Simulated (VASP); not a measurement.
# Which native defect does HfO2 form most easily?, part 12 of 13

Aim: formation energies of the vacancies and antisites of HfO2, in the two limits of its composition. The start is a cell from a database of measured crystal structures.

VASP 6.6.1, plane waves and PAW; the level of theory is named at each step.

So far. Step 14 (Going on with the relaxation, 35 atoms, charge 1 …): The 4 first neighbours (Hf) lie 2.19 Å from the site in the perfect crystal and 2.25 Å on average after the relaxation (+2.5 %).

## (15) The defect cell, 35 atoms, charge 2, defect O vacancy

This step: PBE; plane waves and PAW (Hf, O) (VASP 6.6.1).

This cell carries charge +2, set by NELECT and balanced by a uniform background.

Input file INCAR:

```
SYSTEM = Hf12O23
PREC = Normal
ENCUT = 400
EDIFF = 1E-05
NELM = 120
ISMEAR = 0
SIGMA = 0.05
LREAL = Auto
ALGO = Fast
GGA = PE
NELECT = 184
LORBIT = 11
LWAVE = True
LCHARG = .FALSE.
KPAR = 4
NCORE = 2
IBRION = 2
NSW = 50
ISIF = 2
EDIFFG = -0.03
POTIM = 0.4
MAXMIX = 40
ISYM = 0
```

Input file POSCAR:

```
Hf12O23
1.0
    0.0000000000      5.0647615618      5.0647615618
    5.0647615618      0.0000000000      5.0647615618
    7.5971423427      7.5971423427      0.0000000000
Hf O
12 23
Direct
    0.0000000000      0.0000000000      0.0000000000
    0.0000000000      0.0000000000      0.3333333300
    0.0000000000      0.0000000000      0.6666666700
    0.0000000000      0.5000000000      0.0000000000
    0.9999752300      0.5027196200      0.3302217800
    0.0000000000      0.5000000000      0.6666666700
    0.5000000000      0.0000000000      0.0000000000
    0.5016379000      0.0007936200      0.3335467700
    0.5000000000      0.0000000000      0.6666666700
    0.4952738100      0.4958126500      0.9963216000
    0.5010827700      0.5053045500      0.3331197600
    0.5000000000      0.5000000000      0.6666666700
    0.3750000000      0.3750000000      0.5833333300
    0.3750000000      0.3750000000      0.9166666700
    0.3750000000      0.8750000000      0.2500000000
    0.3750000000      0.8750000000      0.5833333300
    0.3750000000      0.8750000000      0.9166666700
    0.8750000000      0.3750000000      0.2500000000
    0.8750000000      0.3750000000      0.5833333300
    0.8750000000      0.3750000000      0.9166666700
    0.8750000000      0.8750000000      0.2500000000
    0.8750000000      0.8750000000      0.5833333300
    0.8750000000      0.8750000000      0.9166666700
    0.1250000000      0.1250000000      0.0833333300
    0.1283866200      0.1211597200      0.4162961900
    0.1250000000      0.1250000000      0.7500000000
    0.1243646800      0.6239972300      0.0854011300
    0.1293736000      0.6200066700      0.4172719500
    0.1250000000      0.6250000000      0.7500000000
    0.6253053400      0.1197423000      0.0875889300
    0.6192462700      0.1316624300      0.4178661500
    0.6250000000      0.1250000000      0.7500000000
    0.6221980200      0.6237866700      0.0824257200
    0.6250000000      0.6250000000      0.4166666700
    0.6250000000      0.6250000000      0.7500000000
```

Input file KPOINTS:

```
Automatic mesh
0
Gamma
2 2 2
0 0 0
```

Potentials, in the order of the species: Hf and O (PBE family, release 64).

Started as:

```bash
$ mpirun -np 8 vasp_std
```

The program printed:

```text
[... set-up lines as in an earlier step ...]
 entering main loop
       N       E                     dE             d eps       ncg     rms          rms(c)
DAV:   1     0.938472368331E+03    0.93847E+03   -0.83125E+04  1768   0.127E+03
DAV:   2    -0.351141256009E+03   -0.12896E+04   -0.12568E+04  2264   0.304E+02
DAV:   3    -0.432435383134E+03   -0.81294E+02   -0.80853E+02  1992   0.848E+01
DAV:   4    -0.433958708586E+03   -0.15233E+01   -0.15188E+01  2168   0.118E+01
DAV:   5    -0.433986422536E+03   -0.27714E-01   -0.27677E-01  2096   0.143E+00BRMIX: very serious problems
 the old and the new charge density differ
 old charge density:   186.00000 new  183.99997
BRMIX: very serious problems
 the old and the new charge density differ
 old charge density:   186.00000 new  183.99997
BRMIX: very serious problems
 the old and the new charge density differ
 old charge density:   186.00000 new  183.99997
BRMIX: very serious problems
 the old and the new charge density differ
 old charge density:   186.00000 new  183.99997
    0.787E+01
[...]
2 F= -.36755289E+03 E0= -.36755289E+03  d E =-.191886E+01
   3 F= -.36764790E+03 E0= -.36764790E+03  d E =-.201388E+01
   5 F= -.36837292E+03 E0= -.36837292E+03  d E =-.725019E+00
   7 F= -.36865754E+03 E0= -.36865754E+03  d E =-.284622E+00
   9 F= -.36884031E+03 E0= -.36884031E+03  d E =-.182763E+00
  11 F= -.36894379E+03 E0= -.36894379E+03  d E =-.103485E+00
  13 F= -.36908722E+03 E0= -.36908722E+03  d E =-.143431E+00
  15 F= -.36915788E+03 E0= -.36915788E+03  d E =-.706528E-01
  17 F= -.36918789E+03 E0= -.36918789E+03  d E =-.300093E-01
  19 F= -.36920335E+03 E0= -.36920335E+03  d E =-.154615E-01
  21 F= -.36921040E+03 E0= -.36921040E+03  d E =-.704865E-02
  23 F= -.36921578E+03 E0= -.36921578E+03  d E =-.538656E-02
  25 F= -.36921917E+03 E0= -.36921917E+03  d E =-.338923E-02
  27 F= -.36922070E+03 E0= -.36922070E+03  d E =-.152525E-02
  29 F= -.36922155E+03 E0= -.36922155E+03  d E =-.853356E-03
  31 F= -.36922198E+03 E0= -.36922198E+03  d E =-.427196E-03
  33 F= -.36922224E+03 E0= -.36922224E+03  d E =-.264198E-03
  34 F= -.36922245E+03 E0= -.36922245E+03  d E =-.205282E-03
 trial-energy change:   -0.000205  1 .order   -0.000202   -0.000381   -0.000023
 step:   1.0107(harm=  1.0107)  dis= 0.00141  next Energy=  -369.222444 (dE=-0.203E-03)
 reached required accuracy - stopping structural energy minimisation
 writing wavefunctions
```

The job ended after 14 min (8 MPI ranks of Intel Xeon Platinum 8488C (Sapphire Rapids), shared host; peak memory 2.3 GiB).

OUTCAR, selected parts (step 15):

```text
  Total      -26.7932778    -26.7796538    -27.7403760     -1.4731293     -0.6098542     -0.6436238
  in kB     -110.1382472   -110.0822438   -114.0314528     -6.0555443     -2.5069077     -2.6457232
  external PRESSURE =    -111.4173146 kB  Pullay stress =       0.0000000 kB

 POSITION                                       TOTAL-FORCE (eV/Angst)
 -----------------------------------------------------------------------------------
      7.61718      7.61820      0.04835         0.000057      0.009229     -0.017536
      2.46377      2.46395      0.07594        -0.002566     -0.007407     -0.001533
      4.97554      4.97571      0.11596         0.005809      0.004783      0.017083
     10.11003      7.59260      2.52631        -0.000310      0.003679     -0.002130
      5.12308      7.52225      7.54299         0.013881     -0.003056      0.003729
      7.57029      5.05917      2.54907        -0.007065      0.006137      0.003934
      7.59216     10.11103      2.52689         0.010140      0.008918     -0.001015
      7.52184      5.12311      7.54276        -0.005723      0.010944      0.003669
      5.05889      7.57061      2.54921         0.000057     -0.014425     -0.003805
     10.04461     10.04478      5.17388         0.009669      0.017535     -0.014916
      5.10901      5.10929      5.12900         0.009995     -0.001705     -0.001219
      7.61782      7.61788      5.06334        -0.011296     -0.007226      0.011620
      6.45249      6.45309      3.80019         0.003166      0.005046     -0.000837
      8.77787      8.77732      3.81550        -0.000462     -0.000790      0.012665
[...]
-----------------------------------------------------------------------------------
    total drift:                                0.080210      0.077147     -0.181184

  FREE ENERGIE OF THE ION-ELECTRON SYSTEM (eV)
  ---------------------------------------------------
  free  energy   TOTEN  =      -369.2224464561 eV

  energy  without entropy=     -369.2224464561  energy(sigma->0) =     -369.22244646

[... 2 parts as in an earlier step ...]

[... 2 further parts left out ...]
[key lines of the parts left out:]
E-fermi :   4.1227
```

The run ended after 34 ionic steps, 3.588 eV below its first step, once the forces on the free atoms met EDIFFG = -0.03.

The 4 first neighbours (Hf) lie 2.19 Å from the site in the perfect crystal and 2.31 Å on average after the relaxation (+5.3 %).

## (16) This defect's formation energies, 35 atoms, defect vacancy, element O

This step: point defect, PBE; plane waves and PAW (VASP 6.6.1).

No new run; the numbers come from the runs before.

This step gave:

```
formation energy of the neutral defect : 5.364 eV
```

The formation energy is the energy of the relaxed defect cell less that of the perfect cell, with each removed atom booked to its reference and each added atom taken from it. For charge q, q times the Fermi level (the perfect cell's valence-band top plus E_F) and an image-charge term are added.

References, in eV an atom: Hf -9.959 (crystal P6_3/mmc) and O -4.931 (O2 molecule). They were run at the supercell's cutoff and functional, without U, and count each element from its own phase.

Atoms lie up to 0.59 Å apart between the charge states, so these are different structures, and each may be only a local minimum.

By charge state:

```tsv
charge	formation energy, Fermi level at the valence-band top (eV)	of which image charge (eV)	shift of the far core potentials (eV)	moment (μB)	largest move from the displaced start (Å)
0	5.364	0.000	-0.251	no spin	0.28
+1	2.743	0.052	-0.262	1.00	0.30
+2	-0.380	0.210	-0.354	no spin	0.53
```

The image-charge term is the point-charge Madelung energy over a dielectric constant of 35.42 (electrons and ions), scaled by 1 − (1 − 1/ε)/3. The potential shift aligns the single-particle levels and is not added to the energies; levels within 0.4 eV of an edge, or in cells whose shift exceeds 0.2 eV, are left out, since at this cell size they may be band states; some may be the defect's own. The shift reaches 0.35 eV here; since it is left out, levels between charges can be wrong by as much, and with them the order of the charges.

Levels between neighbouring charges run, above the valence-band top: (+1/0) at 2.62 eV and (+2/+1) at 3.12 eV. The gap of the perfect cell on its mesh is 3.77 eV; a level outside it means that one of its two charges is never the lower one for a Fermi level in the gap.

## (17) Relaxing the defect, 36 atoms, charge 0, defect Hf on the O site

This step: PBE; plane waves and PAW (Hf, O) (VASP 6.6.1).

System of this step: Hf13O23. The cell holds 36 atoms: 13 Hf and 23 O. Cell: a = 7.163 Å, b = 7.163 Å, c = 10.744 Å, α = 60.0°, β = 60.0°, γ = 60.0°. It derives from HfO2. Nearest the centre at fractional (0.375, 0.375, 0.250): Hf13 at 0.03 Å, Hf8 at 2.15 Å, Hf11 at 2.17 Å, Hf5 at 2.18 Å, Hf10 at 2.22 Å, O29 at 2.49 Å, O26 at 2.50 Å, O32 at 2.54 Å.

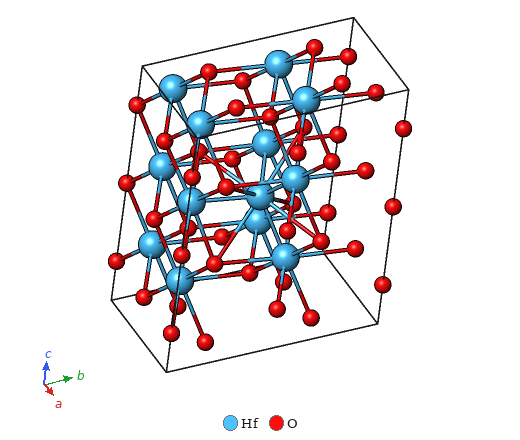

The cell of this step (hafnium blue, oxygen red). Bonds to atoms that aren't drawn are left out. Some periodic images of atoms are drawn too.

Edit INCAR of step 15 so:

```diff
@@ -1,2 +1,2 @@
-SYSTEM = Hf12O23
+SYSTEM = Hf13O23
 PREC = Normal
@@ -10,6 +10,5 @@
 GGA = PE
-NELECT = 184
 LORBIT = 11
 LWAVE = True
-LCHARG = .FALSE.
+LCHARG = .TRUE.
 KPAR = 4
```

Input file POSCAR:

```
Hf13O23
1.0
    0.0000000000      5.0647615618      5.0647615618
    5.0647615618      0.0000000000      5.0647615618
    7.5971423427      7.5971423427      0.0000000000
Hf O
13 23
Direct
    0.0000000000      0.0000000000      0.0000000000
    0.0000000000      0.0000000000      0.3333333300
    0.0000000000      0.0000000000      0.6666666700
    0.0000000000      0.5000000000      0.0000000000
    0.0025479800      0.4900721400      0.3307707000
    0.0000000000      0.5000000000      0.6666666700
    0.5000000000      0.0000000000      0.0000000000
    0.4950240100      0.0070580900      0.3340239100
    0.5000000000      0.0000000000      0.6666666700
    0.5020263400      0.4992779400      0.9968416200
    0.5018990600      0.4971578100      0.3312412900
    0.5000000000      0.5000000000      0.6666666700
    0.3788743900      0.3757693200      0.2469052500
    0.3750000000      0.3750000000      0.5833333300
    0.3750000000      0.3750000000      0.9166666700
    0.3750000000      0.8750000000      0.2500000000
    0.3750000000      0.8750000000      0.5833333300
    0.3750000000      0.8750000000      0.9166666700
    0.8750000000      0.3750000000      0.2500000000
    0.8750000000      0.3750000000      0.5833333300
    0.8750000000      0.3750000000      0.9166666700
    0.8750000000      0.8750000000      0.2500000000
    0.8750000000      0.8750000000      0.5833333300
    0.8750000000      0.8750000000      0.9166666700
    0.1250000000      0.1250000000      0.0833333300
    0.1297207100      0.1258178500      0.4109072500
    0.1250000000      0.1250000000      0.7500000000
    0.1225255000      0.6210113300      0.0834920500
    0.1323722800      0.6210701200      0.4142412100
    0.1250000000      0.6250000000      0.7500000000
    0.6292322100      0.1182042700      0.0867289600
    0.6309728000      0.1251367800      0.4136711600
    0.6250000000      0.1250000000      0.7500000000
    0.6335707400      0.6222916100      0.0796045300
    0.6250000000      0.6250000000      0.4166666700
    0.6250000000      0.6250000000      0.7500000000
```

KPOINTS is that of step 15.

Started as:

```bash
$ mpirun -np 8 vasp_std
```

The program printed:

```text
[... set-up lines as in an earlier step ...]
 entering main loop
       N       E                     dE             d eps       ncg     rms          rms(c)
DAV:   1     0.986528112255E+03    0.98653E+03   -0.85695E+04  1824   0.127E+03
DAV:   2    -0.323920450368E+03   -0.13104E+04   -0.12711E+04  2360   0.304E+02
DAV:   3    -0.408239245212E+03   -0.84319E+02   -0.83591E+02  2072   0.845E+01
DAV:   4    -0.410037818142E+03   -0.17986E+01   -0.17922E+01  2248   0.121E+01
[...]
RMM:  15    -0.347898469480E+03    0.36140E-03   -0.23260E-03  1841   0.120E-01    0.200E-02
RMM:  16    -0.347898550219E+03   -0.80739E-04   -0.91389E-04  2071   0.571E-02    0.314E-02
RMM:  17    -0.347898546567E+03    0.36520E-05   -0.87437E-05  1633   0.195E-02
   1 F= -.34789855E+03 E0= -.34789855E+03  d E =-.347899E+03
[... from here on, the cycles between the ionic steps are left out ...]
   2 F= -.35108797E+03 E0= -.35108796E+03  d E =-.318942E+01
   5 F= -.35241579E+03 E0= -.35241579E+03  d E =-.843196E+00
   9 F= -.35282786E+03 E0= -.35282786E+03  d E =-.118819E+00
  13 F= -.35290796E+03 E0= -.35290795E+03  d E =-.286616E-01
  17 F= -.35296478E+03 E0= -.35296438E+03  d E =-.285457E-01
  21 F= -.35302728E+03 E0= -.35302458E+03  d E =-.115187E-01
  25 F= -.35320828E+03 E0= -.35320591E+03  d E =-.121366E+00
  29 F= -.35343179E+03 E0= -.35343172E+03  d E =-.898705E-01
  33 F= -.35352016E+03 E0= -.35351802E+03  d E =-.355692E-01
  37 F= -.35357876E+03 E0= -.35357618E+03  d E =-.325734E-01
  41 F= -.35361694E+03 E0= -.35361690E+03  d E =-.344582E-01
  45 F= -.35367479E+03 E0= -.35367479E+03  d E =-.331630E-01
  49 F= -.35371497E+03 E0= -.35371497E+03  d E =-.401812E-01
  50 F= -.35372534E+03 E0= -.35372534E+03  d E =-.103709E-01
[...]
trial-energy change:   -0.010371  1 .order   -0.010380   -0.011036   -0.009724
 step:   0.6045(harm=  1.2708)  dis= 0.02480  next Energy=  -353.761379 (dE=-0.464E-01)
 writing wavefunctions
```

Wall time 25 min (8 MPI ranks); peak memory 2.2 GiB.

Parts of OUTCAR (step 17):

```text
 k-point     1 :       0.0000    0.0000    0.0000
  band No.  band energies     occupation
    ...
     91       4.0155      2.00000
     92       4.1572      2.00000
     93       6.9992      2.00000
     94       7.9051      2.00000
     95       7.9790      2.00000
     96       8.3334      0.00005
     97       8.3790      0.00000
     98       8.6360      0.00000
     99       8.9245      0.00000
    100       8.9443      0.00000
    ...

  Total       18.9480424     18.9828604     30.6101288     -2.2428802      1.5471918      2.0625036
  in kB       77.8890956     78.0322212    125.8280515     -9.2197340      6.3599904      8.4782656
  external PRESSURE =      93.9164561 kB  Pullay stress =       0.0000000 kB

 POSITION                                       TOTAL-FORCE (eV/Angst)
 -----------------------------------------------------------------------------------
      7.60937      7.60244      0.13216        -0.107545     -0.104713      0.000454
      7.45732      7.46172     10.03129         0.096289      0.196729     -0.031138
     10.17800     10.17563     10.08046        -0.128090     -0.000920     -0.115713
      2.70462      5.13652      7.58661         0.071826      0.048681      0.169254
      5.11840      7.42895      7.42465        -0.327472      0.286077      0.181484
      7.52829      5.07540      2.58845         0.093832     -0.115418      0.060786
      5.11431      2.69905      7.58519         0.132183      0.118405      0.113190
      7.41560      5.12375      7.42912         0.127373     -0.170654      0.007457
      5.07476      7.52926      2.59210        -0.120906      0.076288     -0.050262
      9.80901      9.81209      5.21908        -0.145315     -0.135516      0.171987
      5.28643      5.29383      5.25113        -0.212163     -0.280477     -0.103861
      7.64575      7.62433      5.02648         0.106588      0.021924     -0.130188
      3.86070      3.87801      4.09559         0.214518      0.108858     -0.304450
      6.44777      6.45080      3.87790        -0.062397     -0.028893     -0.061506
[...]
-----------------------------------------------------------------------------------
    total drift:                                0.202218      0.036571     -0.062024

  FREE ENERGIE OF THE ION-ELECTRON SYSTEM (eV)
  ---------------------------------------------------
  free  energy   TOTEN  =      -353.7253436861 eV

  energy  without entropy=     -353.7253402823  energy(sigma->0) =     -353.72534198

[... 5 parts as in an earlier step ...]

[... 11 further parts left out ...]
[key lines of the parts left out:]
E-fermi :   8.1894
```

Relaxation path (22 of 50):

```tsv
step	energy less that of the first step (eV)	largest force (eV/Å)
1	0.0000	7.9364
3	-3.6740	2.1681
6	-4.7966	0.7880
8	-4.9275	0.3718
10	-4.9682	0.3170
13	-5.0094	0.3152
15	-5.0377	0.2941
17	-5.0662	0.2603
20	-5.1172	0.4206
22	-5.1598	0.5129
24	-5.2334	0.7289
27	-5.4434	0.8801
29	-5.5332	0.4736
31	-5.5860	0.3223
34	-5.6416	0.1955
36	-5.6622	0.3841
38	-5.6672	0.5676
41	-5.7184	0.3106
43	-5.7431	0.3243
45	-5.7762	0.3859
48	-5.8039	1.1103
50	-5.8268	0.4712
```

The atoms that moved most (Å):

```tsv
atom	dx	dy	dz	length
O26	0.123	0.118	0.611	0.634
Hf10	-0.293	-0.304	0.148	0.447
O23	-0.089	-0.065	0.402	0.417
O28	-0.134	0.374	-0.056	0.402
O31	0.351	-0.178	-0.070	0.400
O36	-0.128	-0.132	0.350	0.395
Hf11	0.252	0.235	0.191	0.394
O33	-0.138	0.196	-0.283	0.370
```

Final coordinates:

```
Hf O
1.0
     0.00000    5.06476    5.06476
     5.06476    0.00000    5.06476
     7.59714    7.59714    0.00000
Hf O
13 23
Direct
  0.01236 0.01373 0.99246
  0.99074 0.98987 0.32168
  0.99492 0.99539 0.67612
  0.98904 0.50888 0.01675
  0.96107 0.50487 0.33715
  0.01338 0.49769 0.65914
  0.51038 0.98726 0.01502
  0.50716 0.95967 0.33633
  0.49821 0.01358 0.65893
  0.51554 0.51493 0.94786
  0.51913 0.51767 0.35073
  0.49410 0.49834 0.67417
  0.40603 0.40261 0.23977
  0.38313 0.38253 0.59369
  0.37717 0.37218 0.90320
  0.33917 0.87465 0.26670
  0.34859 0.85000 0.60289
  0.35501 0.86395 0.90921
  0.87567 0.33761 0.26758
  0.84902 0.34776 0.60426
  0.86489 0.35534 0.90696
  0.88477 0.88178 0.23212
  0.91706 0.91232 0.54672
  0.88792 0.88764 0.92411
  0.13553 0.13650 0.07264
  0.18962 0.18655 0.38657
  0.14310 0.14141 0.72888
  0.16725 0.56529 0.10295
  0.13753 0.58325 0.41482
  0.06997 0.62684 0.77292
  0.57008 0.16355 0.10268
  0.58648 0.13428 0.41486
  0.63004 0.06417 0.77242
  0.62249 0.62082 0.07590
  0.62801 0.62500 0.44036
  0.65918 0.65998 0.70988
```

The run used up its steps with a largest force of 0.47 eV/Å at its last finished step, so it is continued.

(Part 12 of 13 ends here.)

[Lines on the potential files, build, host, timing and source positions are cut from VASP's logs without a mark.]

[Logs are printed without paths, hosts, clocks, repeated set-up lines and the standing remarks that a program may print on its own settings, such as how far it seeks lower states.]

[Hosts, paths, dates, database ids (printed as entryN), source tags and the programs' standing remarks are cut or masked in the printed files.]

[Runs that stopped without an error message from VASP are left out.]

[In band tables of VASP the shares of atoms and orbitals are scaled to a sum of 1 inside the atoms' spheres.]
